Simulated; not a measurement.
# AlH2− (singlet): one geometry, many settings at distance Al1–H2 = 1.328 Å

Aim: run AlH2− (singlet) at one geometry under a spread of methods and options, and see what each costs and gives.

Computed with an electronic-structure code, Gaussian basis. Level: the settings change from run to run.

17 further runs of the same task are left out: 13 that didn't finish, 4 set aside as unsound or not needed.

### 1 The system

The geometry derives from a PBE0/def2-TZVPD stationary point (not a proven minimum). One bond is set to the value named and the two fragments are kept rigid.

3 atoms, charge -1, spin multiplicity 1.

Atoms are counted from 1 here; the program's logs count them from 0.

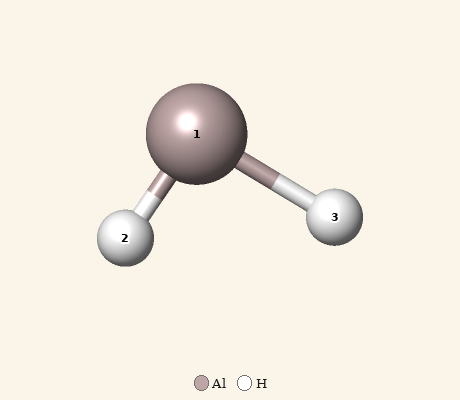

The geometry (aluminium light grey, hydrogen white); atoms are numbered from 1 in the order of the file.

### 2 MP2 on RHF/def2-SVP

in.yaml

```yaml
crystal:
  periodic: [false, false, false]
  atoms:
    - {symbol: Al, position_ang: [0.000000, -0.072240, -0.009315]}
    - {symbol: H, position_ang: [0.000000, 0.840196, -0.974221]}
    - {symbol: H, position_ang: [0.000000, 1.093601, 1.223565]}
basis:
  gaussian: {orbitals: def2-SVP}
total_charge: -1
magnetization: {spin_polarized: false}
correlation: {method: mp2, electrons: outside_noble_gas}
output: {forces: true}
```

Started as:

```
> dft run in.yaml --threads 1 --pin off --events-out ev --progress --plain --max-ram 2393MiB
```

Output:

```text
Functional definition: HF
  name "HF"
  cite "Fock, Z. Phys. 61, 126 (1930) doi:10.1007/BF01340294"
  parent pbe
  exchange = exact_x
  correlation = 0
264 factors; integrals over basis functions are off by at most 7.9e-4 eV
mean field evaluation 1: about -6609.3097 eV, gradient 8.5e0 eV
mean field evaluation 2: about -6609.3115 eV, gradient 8.5e0 eV
mean field evaluation 4: about -6609.7361 eV, gradient 4.7e-1 eV
mean field evaluation 8: about -6609.7385 eV, gradient 2.2e-6 eV
mean field -6609.73848597 eV, -242.9034091176 hartree, gradient 1.5e-6 eV, S^2 0.000000; 0 other end points of the search recorded, 0 dependent functions left out; unrestricted orbitals would lower it
mean field evaluation 16: about -6609.8611 eV, gradient 4.7e-1 eV
5 core orbitals not correlated: weight in the atoms' cores, before any rotation towards them, 1.000 or more for the frozen orbitals, at most 0.000 for the correlated occupied ones
reference -6609.73848597 eV, -242.9034091176 hartree; 3, 3 occupied and 20, 20 virtual orbitals, 264 factors
second order -2.02578996 eV of doubles, -0.00000000 eV of singles
the calculation of the forces begins
Total energy: -6611.76427592 eV, -242.9778555254 hartree
Atom 0 at     0.000000    -0.072240    -0.009315 Å, force     0.000000    -4.634155     5.068955 eV/Å
Atom 1 at     0.000000     0.840196    -0.974221 Å, force    -0.000000     4.699717    -5.106386 eV/Å
Atom 2 at     0.000000     1.093601     1.223565 Å, force    -0.000000    -0.065562     0.037431 eV/Å
Dipole moment:    -0.000000     0.323672    -0.207871 e Å
```

Wall time 0.15 s (1 thread of Arm Neoverse V1, shared host).

### 3 BCCD on UHF/def2-mTZVP

in.yaml

```yaml
crystal:
  periodic: [false, false, false]
  atoms:
    - {symbol: Al, position_ang: [0.000000, -0.072240, -0.009315]}
    - {symbol: H, position_ang: [0.000000, 0.840196, -0.974221]}
    - {symbol: H, position_ang: [0.000000, 1.093601, 1.223565]}
basis:
  gaussian: {orbitals: def2-mTZVP}
total_charge: -1
magnetization: {spin_polarized: true, initial_magnetization: 0}
correlation: {method: bccd, electrons: valence}
scf: {lower_state_search: light}
```

Same command.

Output, shortened:

```text
Functional definition: HF
  name "HF"
  cite "Fock, Z. Phys. 61, 126 (1930) doi:10.1007/BF01340294"
  parent pbe
[...]
266 factors; integrals over basis functions are off by at most 5.5e-4 eV
[...]
mean field -6612.02175728 eV, -242.9873177908 hartree, gradient 1.4e-6 eV, S^2 0.448522; 7 other end points of the search recorded, 0 dependent functions left out
determinant -6612.02175728 eV, -242.9873177908 hartree, with singles and doubles -6613.87423999 eV, -243.0553952746 hartree
determinant -6611.00180706 eV, -242.9498353115 hartree, with singles and doubles -6613.05791448 eV, -243.0253958654 hartree
5 core orbitals not correlated: weight in the atoms' cores, before any rotation towards them, 1.000 or more for the frozen orbitals, at most 0.000 for the correlated occupied ones
reference -6612.02175728 eV, -242.9873177908 hartree; 3, 3 occupied and 20, 20 virtual orbitals, 266 factors
second order -1.28334860 eV of doubles, -0.00000000 eV of singles
cycle   1  -1.90222163 eV  change   -1.1e-1 eV  update   3.6e-2
[...]
cycle  14  -1.86925125 eV  change   -6.6e-7 eV  update   6.6e-6
Total energy: -6613.89100853 eV, -243.0560115071 hartree
```

It took 0.66 s on 1 thread of Arm Neoverse V1, shared host.

From the report: ⟨S²⟩ of the determinant 0.449 (pure singlet: 0.00); correlation -1.8693 eV; largest double amplitude 0.13.

### 4 CCSDT on UHF/STO-3G

Changes to in.yaml since step 3:

```diff
@@ -7,6 +7,5 @@
 basis:
-  gaussian: {orbitals: def2-mTZVP}
+  gaussian: {orbitals: STO-3G}
 total_charge: -1
 magnetization: {spin_polarized: true, initial_magnetization: 0}
-correlation: {method: bccd, electrons: valence}
-scf: {lower_state_search: light}
+correlation: {method: ccsdt, electrons: outside_noble_gas, diis_vectors: 2}
```

The command is unchanged.

Output, shortened:

```text
Functional definition: HF
  name "HF"
  cite "Fock, Z. Phys. 61, 126 (1930) doi:10.1007/BF01340294"
  parent pbe
[...]
162 factors; integrals over basis functions are off by at most 2.5e-8 eV
[...]
mean field -6525.07532184 eV, -239.7920952226 hartree, gradient 2.1e-6 eV, S^2 0.000000; 4 other end points of the search recorded, 0 dependent functions left out
determinant -6525.07532184 eV, -239.7920952226 hartree, with singles and doubles -6526.15012774 eV, -239.8315936111 hartree
determinant -6521.96661916 eV, -239.6778525064 hartree, with singles and doubles -6523.77658267 eV, -239.7443674384 hartree
5 core orbitals not correlated: weight in the atoms' cores, before any rotation towards them, 1.000 or more for the frozen orbitals, at most 0.000 for the correlated occupied ones
reference -6525.07532184 eV, -239.7920952226 hartree; 3, 3 occupied and 3, 3 virtual orbitals, 162 factors
second order -0.69537126 eV of doubles, -0.00000000 eV of singles
cycle   1  -0.91867190 eV  change   -2.2e-1 eV  update   4.9e-2
[...]
cycle  12  -1.07729189 eV  change    4.3e-7 eV  update   4.5e-7
Total energy: -6526.15261373 eV, -239.8316849694 hartree
```

Run time: 0.51 s. Hardware: 1 thread of Arm Neoverse V1, shared host.

From the report: ⟨S²⟩ of the determinant 0.000 (pure singlet: 0.00); correlation -1.0773 eV; T1 0.009; largest double amplitude 0.13.

### 5 BCCD on RHF/def2-SVP

in.yaml

```yaml
crystal:
  periodic: [false, false, false]
  atoms:
    - {symbol: Al, position_ang: [0.000000, -0.072240, -0.009315]}
    - {symbol: H, position_ang: [0.000000, 0.840196, -0.974221]}
    - {symbol: H, position_ang: [0.000000, 1.093601, 1.223565]}
basis:
  gaussian: {orbitals: def2-SVP}
total_charge: -1
magnetization: {spin_polarized: false}
correlation: {method: bccd, electrons: all}
```

The command is unchanged.

Output, shortened:

```text
Functional definition: HF
  name "HF"
  cite "Fock, Z. Phys. 61, 126 (1930) doi:10.1007/BF01340294"
  parent pbe
[...]
264 factors; integrals over basis functions are off by at most 7.9e-4 eV
[...]
mean field -6609.73848597 eV, -242.9034091176 hartree, gradient 1.5e-6 eV, S^2 0.000000; 0 other end points of the search recorded, 0 dependent functions left out; unrestricted orbitals would lower it
reference -6609.73848597 eV, -242.9034091176 hartree; 8, 8 occupied and 20, 20 virtual orbitals, 264 factors
second order -2.25047786 eV of doubles, -0.00000000 eV of singles
cycle   1  -2.70095789 eV  change   -4.5e-1 eV  update   6.5e-2
[...]
cycle   9  -2.91120564 eV  change    4.7e-6 eV  update   7.7e-6
Total energy: -6612.64969161 eV, -243.0103939515 hartree
```

It took 0.27 s on 1 thread of Arm Neoverse V1, shared host.

From the report: correlation -2.9112 eV; largest double amplitude 0.14.

### 6 MP2 on RHF/def2-SVPD

Changes to in.yaml since step 5:

```diff
@@ -7,5 +7,6 @@
 basis:
-  gaussian: {orbitals: def2-SVP}
+  gaussian: {orbitals: def2-SVPD}
 total_charge: -1
 magnetization: {spin_polarized: false}
-correlation: {method: bccd, electrons: all}
+correlation: {method: mp2, electrons: valence}
+output: {forces: true}
```

Same command.

Output, shortened:

```text
Functional definition: HF
  name "HF"
  cite "Fock, Z. Phys. 61, 126 (1930) doi:10.1007/BF01340294"
  parent pbe
[...]
370 factors; integrals over basis functions are off by at most 1.1e-3 eV
[...]
mean field -6609.88609792 eV, -242.9088337567 hartree, gradient 1.7e-6 eV, S^2 0.000000; 0 other end points of the search recorded, 0 dependent functions left out; unrestricted orbitals would lower it
5 core orbitals not correlated: weight in the atoms' cores, before any rotation towards them, 1.000 or more for the frozen orbitals, at most 0.000 for the correlated occupied ones
reference -6609.88609792 eV, -242.9088337567 hartree; 3, 3 occupied and 32, 32 virtual orbitals, 370 factors
second order -2.27682662 eV of doubles, -0.00000000 eV of singles
[...]
Total energy: -6612.16292453 eV, -242.9925055916 hartree
Atom 0 at     0.000000    -0.072240    -0.009315 Å, force    -0.000000    -4.550494     5.077881 eV/Å
Atom 1 at     0.000000     0.840196    -0.974221 Å, force     0.000000     4.656874    -5.111978 eV/Å
Atom 2 at     0.000000     1.093601     1.223565 Å, force    -0.000000    -0.106381     0.034097 eV/Å
Dipole moment:     0.000000     0.321613    -0.208224 e Å
```

Run time: 0.24 s. Hardware: 1 thread of Arm Neoverse V1, shared host.

### 7 CASSCF(6,3)/6-31++G**

Changes to in.yaml since step 6:

```diff
@@ -7,6 +7,6 @@
 basis:
-  gaussian: {orbitals: def2-SVPD}
+  gaussian: {orbitals: "6-31++G**"}
 total_charge: -1
-magnetization: {spin_polarized: false}
-correlation: {method: mp2, electrons: valence}
+correlation: {active_space: {window: {electrons: 6, orbitals: 3}}}
+accuracy: high
 output: {forces: true}
```

Same command.

Output, shortened:

```text
Functional definition: HF
  name "HF"
  cite "Fock, Z. Phys. 61, 126 (1930) doi:10.1007/BF01340294"
  parent pbe
[...]
616 factors; integrals over basis functions are off by at most 3.4e-9 eV
[...]
mean field -6611.75100122 eV, -242.9773676890 hartree, gradient 8.2e-8 eV, S^2 0.000000; 0 other end points of the search recorded, 0 dependent functions left out
reference -6611.75100122 eV, -242.9773676890 hartree; 8, 8 occupied and 27, 27 virtual orbitals, 616 factors
state -6611.75100122 eV, -242.9773676890 hartree
[...]
Total energy: -6611.75100122 eV, -242.9773676890 hartree
Atom 0 at     0.000000    -0.072240    -0.009315 Å, force    -0.000000    -4.494901     5.115053 eV/Å
Atom 1 at     0.000000     0.840196    -0.974221 Å, force     0.000000     4.624143    -5.296408 eV/Å
Atom 2 at     0.000000     1.093601     1.223565 Å, force     0.000000    -0.129242     0.181355 eV/Å
Dipole moment:     0.000000     0.470175    -0.226473 e Å
```

Run time: 0.87 s. Hardware: 1 thread of Arm Neoverse V1, shared host.

From the report: 1 determinant; active occupations 2.00, 2.00, 2.00. With so small a space the active step adds no correlation: the energy is the mean field's.

### 8 The runs in one table

Where basis and cores are those of an earlier FCI/6-31++G** run (-6614.3804 eV), and the state is the same kind, the miss against it is given.

| level | correlated | functions | energy (eV) | from FCI (meV) | time |
| --- | --- | --- | --- | --- | --- |
| MP2 on RHF/def2-SVP | outside noble gas | 28 | -6611.7643 |  | 0.15 s |
| BCCD on UHF/def2-mTZVP | valence | 28 | -6613.8910 |  | 0.66 s |
| CCSDT on UHF/STO-3G | outside noble gas | 11 | -6526.1526 |  | 0.51 s |
| BCCD on RHF/def2-SVP | all | 28 | -6612.6497 |  | 0.27 s |
| MP2 on RHF/def2-SVPD | valence | 40 | -6612.1629 |  | 0.24 s |
| CASSCF(6,3)/6-31++G** |  | 35 | -6611.7510 | 2629.4 | 0.87 s |

### 9 Outcome

| quantity | value |
| --- | --- |
| runs | 6 |
| quickest | MP2 on RHF/def2-SVP, 0.15 s |
| slowest | CASSCF(6,3)/6-31++G**, 0.87 s |

Total energies in different bases, with other cores or another treatment of relativity can't be set against each other. CASSCF(6,3)/6-31++G** took 6 times as long as MP2 on RHF/def2-SVP; the jobs differ in more than the method. Hartree-Fock, CASSCF and CASCI lack dynamic correlation by design.
